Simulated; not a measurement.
## V_P (site 1) (−1) in a 64-atom cell of NaP (P2_12_12_1)

One charge state (−1) of a vacancy in NaP (P2_12_12_1), run in a cell of 64 host atoms with 1 P taken out.

Calculated with an electronic-structure code; plane-wave PAW DFT, PBEsol; relaxation and single points of a defect supercell at fixed charge in a uniform background.

### Step 1. Starting point

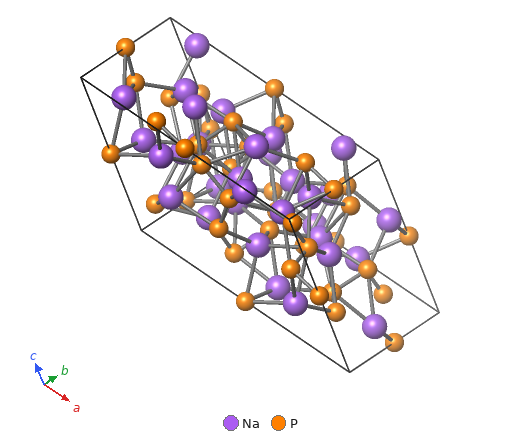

The cell as given, slightly off an axis (sodium purple, phosphorus orange). Some periodic images of atoms are drawn too.

The cell holds 63 atoms: 32 Na and 31 P. Cell: a = 12.979 Å, b = 12.979 Å, c = 12.979 Å, α = 128.8°, β = 125.0°, γ = 78.4°. It derives from NaP (space group P2_12_12_1). Nearest the centre at fractional (0.455, 0.539, 0.528): P53 at 2.22 Å, P48 at 2.25 Å, Na13 at 2.85 Å, Na24 at 2.89 Å, Na5 at 2.89 Å, Na4 at 2.92 Å, Na19 at 3.01 Å, Na20 at 3.03 Å. The cell carries charge −1.

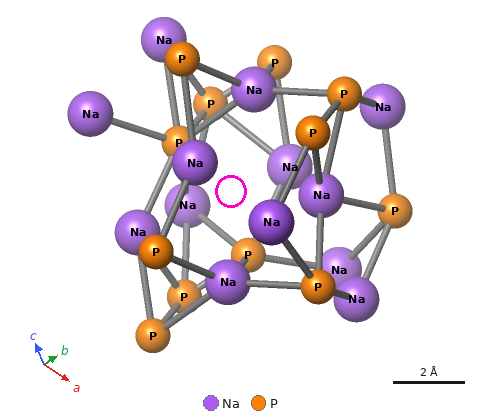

The atoms within 5 Å of the centre. A ring marks the centre wherever it is empty.

Known beforehand: the electronic dielectric constant, (10.88, 7.25, 7.20), and the static one, (16.23, 16.62, 12.17), computed on the host (DFPT, PBEsol).

The cell's shortest repeat is 11.2 Å.

### Step 2. Relaxing the atoms, PBEsol

Each atom starts 0.08 Å or so off its site in a random direction. Forces are taken at the zone centre alone. The cell holds 1 electron more than the neutral one, with a uniform background that keeps it neutral on the whole.

Contents of qm1.relax/input.yaml:

```yaml
crystal:
  lattice:
    - [-5.604331, 5.98992854, 10.05757802]
    - [5.604331, -5.98992854, 10.05757802]
    - [5.604331, 5.98992854, -10.05757802]
  atoms:
    - { symbol: Na, position: [0.02462326, 0.2807292, 0.58828732] }
    - { symbol: Na, position: [0.02462326, 0.7807292, 0.08828732] }
    - { symbol: Na, position: [0.52462326, 0.2807292, 0.08828732] }
    - { symbol: Na, position: [0.52462326, 0.7807292, 0.58828732] }
    - { symbol: Na, position: [0.22537674, 0.31366406, 0.25610594] }
    - { symbol: Na, position: [0.22537674, 0.81366406, 0.75610594] }
    - { symbol: Na, position: [0.72537674, 0.31366406, 0.75610594] }
    - { symbol: Na, position: [0.72537674, 0.81366406, 0.25610594] }
    - { symbol: Na, position: [0.30755812, 0.4692708, 0.99389406] }
    - { symbol: Na, position: [0.30755812, 0.9692708, 0.49389406] }
    - { symbol: Na, position: [0.80755812, 0.4692708, 0.49389406] }
    - { symbol: Na, position: [0.80755812, 0.9692708, 0.99389406] }
    - { symbol: Na, position: [0.44244188, 0.43633594, 0.66171268] }
    - { symbol: Na, position: [0.44244188, 0.93633594, 0.16171268] }
    - { symbol: Na, position: [0.94244188, 0.43633594, 0.16171268] }
    - { symbol: Na, position: [0.94244188, 0.93633594, 0.66171268] }
    - { symbol: Na, position: [0.01642981, 0.26673614, 0.864826] }
    - { symbol: Na, position: [0.01642981, 0.76673614, 0.364826] }
    - { symbol: Na, position: [0.51642981, 0.26673614, 0.364826] }
    - { symbol: Na, position: [0.51642981, 0.76673614, 0.864826] }
    - { symbol: Na, position: [0.23357019, 0.0983962, 0.75030633] }
    - { symbol: Na, position: [0.23357019, 0.5983962, 0.25030633] }
    - { symbol: Na, position: [0.73357019, 0.0983962, 0.25030633] }
    - { symbol: Na, position: [0.73357019, 0.5983962, 0.75030633] }
    - { symbol: Na, position: [0.09808986, 0.48326386, 0.49969367] }
    - { symbol: Na, position: [0.09808986, 0.98326386, 0.99969367] }
    - { symbol: Na, position: [0.59808986, 0.48326386, 0.99969367] }
    - { symbol: Na, position: [0.59808986, 0.98326386, 0.49969367] }
    - { symbol: Na, position: [0.15191014, 0.1516038, 0.385174] }
    - { symbol: Na, position: [0.15191014, 0.6516038, 0.885174] }
    - { symbol: Na, position: [0.65191014, 0.1516038, 0.885174] }
    - { symbol: Na, position: [0.65191014, 0.6516038, 0.385174] }
    - { symbol: P, position: [0.45460435, 0.03949736, 0.02817714] }
    - { symbol: P, position: [0.45460435, 0.53949736, 0.52817714] }
    - { symbol: P, position: [0.95460435, 0.03949736, 0.52817714] }
    - { symbol: P, position: [0.95460435, 0.53949736, 0.02817714] }
    - { symbol: P, position: [0.29539565, 0.32357279, 0.08489301] }
    - { symbol: P, position: [0.29539565, 0.82357279, 0.58489301] }
    - { symbol: P, position: [0.79539565, 0.32357279, 0.58489301] }
    - { symbol: P, position: [0.79539565, 0.82357279, 0.08489301] }
    - { symbol: P, position: [0.48867978, 0.21050264, 0.66510699] }
    - { symbol: P, position: [0.48867978, 0.71050264, 0.16510699] }
    - { symbol: P, position: [0.98867978, 0.21050264, 0.16510699] }
    - { symbol: P, position: [0.98867978, 0.71050264, 0.66510699] }
    - { symbol: P, position: [0.26132022, 0.42642721, 0.72182286] }
    - { symbol: P, position: [0.26132022, 0.92642721, 0.22182286] }
    - { symbol: P, position: [0.76132022, 0.42642721, 0.22182286] }
    - { symbol: P, position: [0.76132022, 0.92642721, 0.72182286] }
    - { symbol: P, position: [0.46935473, 0.48192612, 0.33431897] }
    - { symbol: P, position: [0.46935473, 0.98192612, 0.83431897] }
    - { symbol: P, position: [0.96935473, 0.48192612, 0.83431897] }
    - { symbol: P, position: [0.96935473, 0.98192612, 0.33431897] }
    - { symbol: P, position: [0.28064527, 0.11496424, 0.01257139] }
    - { symbol: P, position: [0.28064527, 0.61496424, 0.51257139] }
    - { symbol: P, position: [0.78064527, 0.11496424, 0.51257139] }
    - { symbol: P, position: [0.78064527, 0.61496424, 0.01257139] }
    - { symbol: P, position: [0.35239285, 0.26807388, 0.73742861] }
    - { symbol: P, position: [0.35239285, 0.76807388, 0.23742861] }
    - { symbol: P, position: [0.85239285, 0.26807388, 0.23742861] }
    - { symbol: P, position: [0.85239285, 0.76807388, 0.73742861] }
    - { symbol: P, position: [0.39760715, 0.13503576, 0.41568103] }
    - { symbol: P, position: [0.39760715, 0.63503576, 0.91568103] }
    - { symbol: P, position: [0.89760715, 0.13503576, 0.91568103] }
    - { symbol: P, position: [0.89760715, 0.63503576, 0.41568103] }
  supercell: [1, 1, 1]
  defects: [{ vacancy: 33 }]
total_charge: -1
basis:
  ecutwfc: 420
  xc_grid: 2
hamiltonian:
  xc: pbesol
kpoints:
  mp_grid: { grid: [1, 1, 1] }
scf:
  occupations: { method: fixed }
  max_iter: 80
output:
  forces: true
  charged_corrections:
    epsilon: [10.88, 7.25, 7.2]
    static_epsilon: [16.23, 16.62, 12.17]
relax:
  f_tol: 0.03
  max_steps: 80
  random_displacement: { amplitude: 0.08, seed: 9640 }
checkpoint:
  write: "../qm1.relax.run"
  compress: false
  write_wavefunctions: true
  write_every: 100000
```

The run is started by

```
> dft run input.yaml --threads 4 --pin off --max-ram 6594MiB --backend cpu --events-out ev --progress --plain --runs-dir out
```

Numbers of over 12 decimals in the logs are rounded to 6 here.

The program printed:

```text
[... repeated set-up lines and file paths are left out, and long positions are rounded to six places ...]
Engine: dft, aarch64-unknown-linux-gnu
Pseudopotentials: kind: paw
Pseudopotential: Na, paw, valence charge 9, recommended cutoff 420 eV (normal), Na.paw
Pseudopotential: P, paw, valence charge 5, recommended cutoff 420 eV (normal), P.paw
Functional definition: PBEsol
  exchange = pbesol_x
  correlation = pbesol_c
Crystal: 63 atoms, lattice volume = 1350.513 Å³
Basis set: ecut = 420 eV, 26439 PW (Γ), exchange–correlation on 180×180×180 points (8 copies of the dense FFT grid, shifted against one another)
Bands: 285, of which v1, the nominal top of the filled ones, is band 222 counted from 1 (221 counted from 0)
Symmetry: 1 space group operations
k-points: 1
Non-local potential: Na, projectors of the file, l = 0: 3, l = 1: 2, l = 2: 1
Non-local potential: P, projectors of the file, l = 0: 2, l = 1: 2, l = 2: 2
PAW form: soft (Blöchl's): semilocal exchange-correlation on the pseudo side does not see the compensation charge
PAW frozen core: Na, regenerated for the run's functional, and the local potential with it (the file was generated under x = pbe(κ = 0.804, μ = 0.219515), c = pbe(β = 0.066725))
PAW frozen core: P, regenerated for the run's functional, and the local potential with it (the file was generated under x = pbe(κ = 0.804, μ = 0.219515), c = pbe(β = 0.066725))
PAW one-centre angular grid: Na, 110 points (default); XC on 64 Gauss nodes
PAW one-centre angular grid: P, 110 points (default); XC on 64 Gauss nodes
Initial density: superposition of atomic densities (neutral atoms scaled as one to the charged cell's electrons: chi_scale 0, normalization atom), corrected by the library's trained network
Initial wavefunctions: pseudopotential atomic-orbital guess
Functional: x = pbesol(κ = 0.804, μ = 0.123457), c = pbesol(β = 0.046)
SCF iter   1: F=—  HF=-70185.908117 eV  |F-HF|=—  |Δ(HF+E_count)|=         —  Δρ=7.69e-3  dr2=1.25e0  ethr=1.77e-3  ⟨swp⟩=6.0  Hψ=887  notcnv=0  defer=60
preconditioner: auto → Resta (q_TF=auto, 2.267 Å⁻¹)  ε∞=3.7  [insulator: Δε(μ)=0.510 eV  Ē_g=8.453 eV  n_scr=270 (ndim 8)  ℏωp=13.9 eV  f_vac=0.004  ε∞_Penn≈3.7]
SCF iter   2: F=—  HF=-70185.559202 eV  |F-HF|=—  |Δ(HF+E_count)|=   3.49e-1  Δρ=2.65e-3  dr2=1.43e-1  ethr=2.82e-4  ⟨swp⟩=4.0  Hψ=558  notcnv=0  defer=61
SCF iter   3: F=—  HF=-70185.525417 eV  |F-HF|=—  |Δ(HF+E_count)|=   3.38e-2  Δρ=1.01e-3  dr2=2.98e-2  ethr=3.22e-5  ⟨swp⟩=3.0  Hψ=313  notcnv=0  defer=61
SCF iter   4: F=—  HF=-70185.521873 eV  |F-HF|=—  |Δ(HF+E_count)|=   3.54e-3  Δρ=4.81e-4  dr2=1.12e-2  ethr=6.72e-6  ⟨swp⟩=3.0  Hψ=326  notcnv=0  defer=61
SCF iter   5: F=—  HF=-70185.521885 eV  |F-HF|=—  |Δ(HF+E_count)|=   1.23e-5  Δρ=1.85e-4  dr2=1.38e-3  ethr=2.52e-6  ⟨swp⟩=3.0  Hψ=363  notcnv=0  defer=61
SCF iter   6: F=—  HF=-70185.521852 eV  |F-HF|=—  |Δ(HF+E_count)|=   3.30e-5  Δρ=7.24e-5  dr2=1.32e-4  ethr=3.10e-7  ⟨swp⟩=3.0  Hψ=338  notcnv=0  defer=61
SCF iter   7: F=-70185.521870 eV  HF=-70185.521873 eV  |F-HF|=2.66e-6  |Δ(HF+E_count)|=   2.03e-5  Δρ=2.10e-5  dr2=1.33e-5  ethr=5.07e-9  ⟨swp⟩=3.0  Hψ=931  notcnv=0
SCF 1 converged in 7 iterations: F = -70185.521870 eV  dr2 = 1.33e-5
  greatest PAW one-centre occupation: 0.999 electrons in one spin orbital (limit 2), on the Na atom at site 13 (counted from 0), in its partial waves of l = 0
relax step   1: F+E_penalty+E_count = -70185.52186999 eV  Δ(F+E_penalty+E_count) = +0.000e0 eV  max|allowed force component| = 1.287e0 eV/Å  Δτ_max = 0.0000 Å  (7 SCF iters, dr2 threshold 2.25e-5 eV, accepted)
[... the SCF cycles and remarks between the steps are left out from here to the last step ...]
relax step   2: F+E_penalty+E_count = -70186.66494304 eV  Δ(F+E_penalty+E_count) = -1.143e0 eV  max|allowed force component| = 5.374e-1 eV/Å  Δτ_max = 0.1999 Å  (6 SCF iters, dr2 threshold 1.00e-4 eV, accepted)
relax step   3: F+E_penalty+E_count = -70186.99589817 eV  Δ(F+E_penalty+E_count) = -3.310e-1 eV  max|allowed force component| = 2.650e-1 eV/Å  Δτ_max = 0.2000 Å  (6 SCF iters, dr2 threshold 1.80e-5 eV, accepted)
relax step   4: F+E_penalty+E_count = -70187.09348831 eV  Δ(F+E_penalty+E_count) = -9.759e-2 eV  max|allowed force component| = 5.935e-2 eV/Å  Δτ_max = 0.2000 Å  (7 SCF iters, dr2 threshold 1.22e-5 eV, accepted)
relax step   5: F+E_penalty+E_count = -70187.10572669 eV  Δ(F+E_penalty+E_count) = -1.224e-2 eV  max|allowed force component| = 6.933e-2 eV/Å  Δτ_max = 0.1118 Å  (8 SCF iters, accepted)
relax step   6: F+E_penalty+E_count = -70187.10750105 eV  Δ(F+E_penalty+E_count) = -1.774e-3 eV  max|allowed force component| = 7.235e-2 eV/Å  Δτ_max = 0.0786 Å  (8 SCF iters, accepted)
relax step   7: F+E_penalty+E_count = -70187.11514178 eV  Δ(F+E_penalty+E_count) = -7.641e-3 eV  max|allowed force component| = 2.049e-2 eV/Å  Δτ_max = 0.0421 Å  (6 SCF iters, dr2 threshold 5.23e-6 eV, accepted)
iter 1 solved again at ethr=1.52e-10 eV; its pass at ethr=3.10e-3 eV (dr2=6.76e-7 eV) is discarded
SCF iter   1: F=—  HF=-70187.115150 eV  |F-HF|=—  |Δ(HF+E_count)|=         —  Δρ=4.57e-6  dr2=6.76e-7  ethr=1.52e-10  ⟨swp⟩=1.0  Hψ=659  notcnv=0  defer=61
SCF iter   2: F=—  HF=-70187.115142 eV  |F-HF|=—  |Δ(HF+E_count)|=   7.68e-6  Δρ=2.46e-6  dr2=1.43e-7  ethr=1.52e-10  ⟨swp⟩=2.0  Hψ=404  notcnv=0  defer=61
SCF iter   3: F=-70187.115142 eV  HF=-70187.115142 eV  |F-HF|=5.06e-9  |Δ(HF+E_count)|=   4.05e-8  Δρ=1.13e-6  dr2=3.59e-8  ethr=2.25e-11  ⟨swp⟩=4.0  Hψ=796  notcnv=0
SCF 8 converged in 3 iterations: F = -70187.115142 eV  dr2 = 3.59e-8
relax step   8: F+E_penalty+E_count = -70187.11514207 eV  Δ(F+E_penalty+E_count) = -2.905e-7 eV  max|allowed force component| = 2.049e-2 eV/Å  Δτ_max = 0.0000 Å  (3 SCF iters, accepted)
NSCF: frozen V_eff on 1 k-points
the band table was solved once a step of the walk had ended and its energy, with any forces and stress, was formed, with the checks that follow a solve (1286 applications of the Hamiltonian). They found nothing against the state; [...]
SCF converged after 3 iterations
Free energy (F): -70187.115142 eV
Harris-Foulkes:  -70187.115142 eV  (|F-HF|=5.06e-9)
Internal energy: -70187.115142 eV  (E = F + TS)
E sigma→0 (E₀):  -70187.115142 eV
Fermi energy:    5.089275 eV
--- Per-component energies (eV) ---
  E_band       = -6710.114306
  E_kinetic    = 6059.306630
  E_local      = -44655.614124  (includes V_loc(G=0)·N_el)
  E_nonlocal   = 4766.803700
  E_hartree    = 16044.194822
  E_xc         = -3133.686196
  E_vxc        = -3488.747285  (∫ρ·V_xc dr)
  E_paw        = -25285.883252  (= ΣΔE_a)
  E_vpaw       = -1480.253722  (= ΣTr[D̂ρ^β])
  E_aug_tail   = -0.000742  (compensation charges beyond the density's cutoff)
  E_ewald      = -23985.415159
  E_core_change = 3.179179  (= ΣΔE_core)
  E_smearing   = -0.000000  (= −TS)
  E_closure    = -0.000000  (closes the sum)
  E_deformation_potential = -11.075767  (in the stress; not in F)
  Σ components = -70187.115142   (vs F -70187.115142, Δ=0.00e0)
--- Forces (eV/Å), atoms counted from 1 ---
  atom   1  Na     0.00323667    -0.00448895    -0.00409071
  atom   2  Na     0.00511828    -0.00789566    -0.00738679
  [... 1 atom left out ...]
  atom   4  Na     0.00035065     0.00307505    -0.00239815
  atom   5  Na     0.00206360    -0.00538656    -0.00286616
  [... 7 atoms left out ...]
  atom  13  Na    -0.01419612     0.00924109    -0.00808915
  [... 5 atoms left out ...]
  atom  19  Na     0.00622687     0.01440334    -0.00671458
  atom  20  Na     0.00501712     0.00274824     0.00676578
  [... 1 atom left out ...]
  atom  22  Na     0.00170515     0.00152940    -0.00028644
  [... 1 atom left out ...]
  atom  24  Na    -0.00393797     0.00788354    -0.00414278
  [... 12 atoms left out ...]
  atom  37  P      0.00533793    -0.00855048    -0.00173464
  [... 10 atoms left out ...]
  atom  48  P     -0.00954022    -0.00834966    -0.00936387
  [... 4 atoms left out ...]
  atom  53  P     -0.01735263     0.00788518     0.00340538
  [... 10 atoms left out ...]
  max |Σ_I F_I| component: 2.99e-5 eV/Å
--- Charged-cell corrections in eV (Makov–Payne, q = -1.000 e, ε = [16.230, 16.620, 12.170]) ---
  F (periodic)     = -70187.115142  (uncorrected; the corrections below are reported, never added to it)
  E_corr1          = +0.125522  (monopole, q²α_M/2ε̄L, of the cell on which ε is isotropic)
  F Makov-Payne    = -70186.989620  (F + E_corr1; no measured alignment; for a localised charge, not one spread in a band: unchecked)
  no potential alignment in this run, which stands beside a crystal: run the host's input off dft write-host-input, and read the two finished runs by dft place-levels (neither reads a slab, a wire or a sheet, whose cell leaves a vacuum)
--- Band table (eV) ---
  k-point 0: bands = ["-47.4211", "-47.3773", "-47.1882", "-47.1553", [... 277 left out ...] "9.9020", "9.9335", "10.0172", "10.0619"]
--- Relaxed structure (8 steps of the walk, 8 accepted, 0 SCFs on fresh bases) ---
  F+E_penalty+E_count = -70187.11514207 eV   max|allowed force component| = 2.049e-2 eV/Å
  atoms:
    - { symbol: Na, position: [0.030425, 0.278188, 0.589876] }
    - { symbol: Na, position: [0.038130, 0.779393, 0.103032] }
    [... 1 atom left out ...]
    - { symbol: Na, position: [0.524076, 0.747540, 0.596706] }
    - { symbol: Na, position: [0.247238, 0.339441, 0.282996] }
    [... 7 atoms left out ...]
    - { symbol: Na, position: [0.440408, 0.455428, 0.668223] }
    [... 5 atoms left out ...]
    - { symbol: Na, position: [0.526906, 0.268522, 0.360471] }
    - { symbol: Na, position: [0.507260, 0.776442, 0.875025] }
    [... 1 atom left out ...]
    - { symbol: Na, position: [0.246397, 0.592149, 0.271013] }
    [... 1 atom left out ...]
    - { symbol: Na, position: [0.740568, 0.590082, 0.743922] }
    [... 12 atoms left out ...]
    - { symbol: P, position: [0.295524, 0.818189, 0.586926] }
    [... 10 atoms left out ...]
    - { symbol: P, position: [0.489612, 0.474488, 0.330312] }
    [... 4 atoms left out ...]
    - { symbol: P, position: [0.281042, 0.621201, 0.539384] }
    [... 10 atoms left out ...]
```

Run time: 49 s. Hardware: 4 threads of Arm Neoverse V2, shared host; peak memory 1.6 GiB.

Step by step:

```tsv
step	energy less that of the first step (eV)	largest force component (eV/Å)
1	0.0000	1.2871
2	-1.1431	0.5374
3	-1.4740	0.2650
4	-1.5716	0.0593
5	-1.5839	0.0693
6	-1.5856	0.0723
7	-1.5933	0.0205
8	-1.5933	0.0205
```

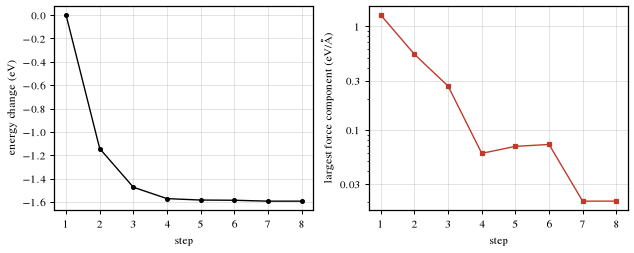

Energy and largest force along the relaxation.

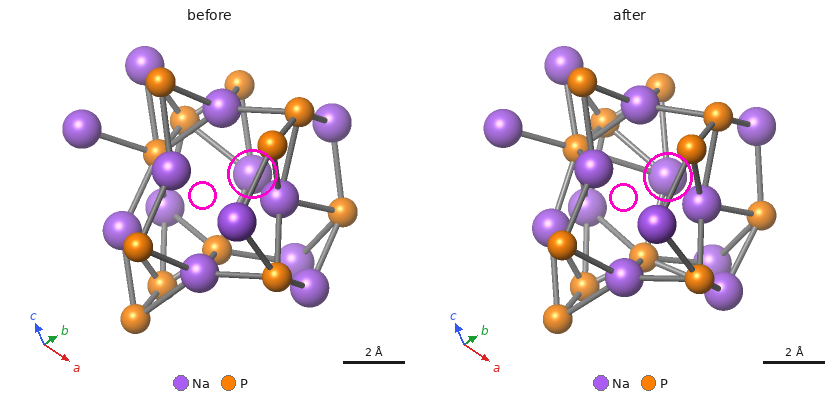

Before and after: the atoms that start within 5 Å of the centre. Na4, which moves most, is ringed if it is among them. A ring with no atom in it marks the empty centre.

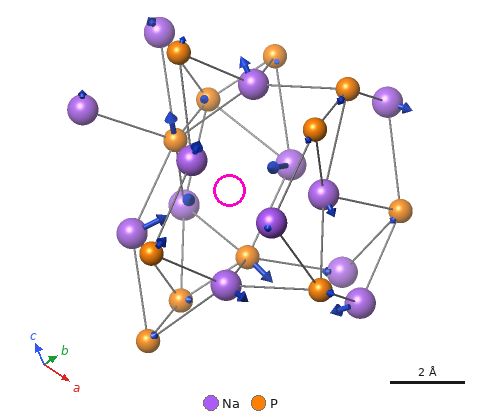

Displacements in the relaxation from the typed sites near the centre, exaggerated, the mean shift taken out; the longest in the cell stands for 0.51 Å. A ring marks the centre wherever it is empty.

The atoms that moved most (Å, from the sites as typed, ahead of the random displacement, the mean shift of all atoms taken out):

```tsv
atom	dx	dy	dz	length
Na4	-0.133	0.252	-0.425	0.512
Na5	0.175	0.143	0.207	0.307
P53	0.185	0.131	-0.204	0.305
P48	-0.175	0.148	0.168	0.284
Na22	0.011	0.244	-0.143	0.283
Na11	-0.075	-0.234	-0.069	0.255
Na16	-0.047	-0.218	-0.081	0.237
Na13	0.157	-0.082	0.105	0.206
```

The largest force component ends at 0.0205 eV/Å, within the tolerance of 0.03 eV/Å. The energy fell by 1.59 eV, counted from the randomly displaced start.

The atoms nearest to the centre after the run:

```tsv
atom	distance (Å)
P53	2.333
Na4	2.437
P48	2.446
Na5	2.594
Na13	2.735
Na24	2.965
Na19	3.067
Na20	3.184
```

[end of part 1 of 2]

[Logs are printed without paths, hosts, clocks, repeated set-up lines and the standing remarks that a program may print on its own settings, such as how far it seeks lower states.]

[Hosts, paths, dates, database ids (printed as entryN), source tags and the programs' standing remarks are cut or masked in the printed files.]

[A defect's name tells the site on which it was built; relaxed atoms can leave that site.]

[For some hosts the program warned that the k-mesh of the response run may be too coarse for force constants and the static dielectric constant; such warnings are not shown here.]
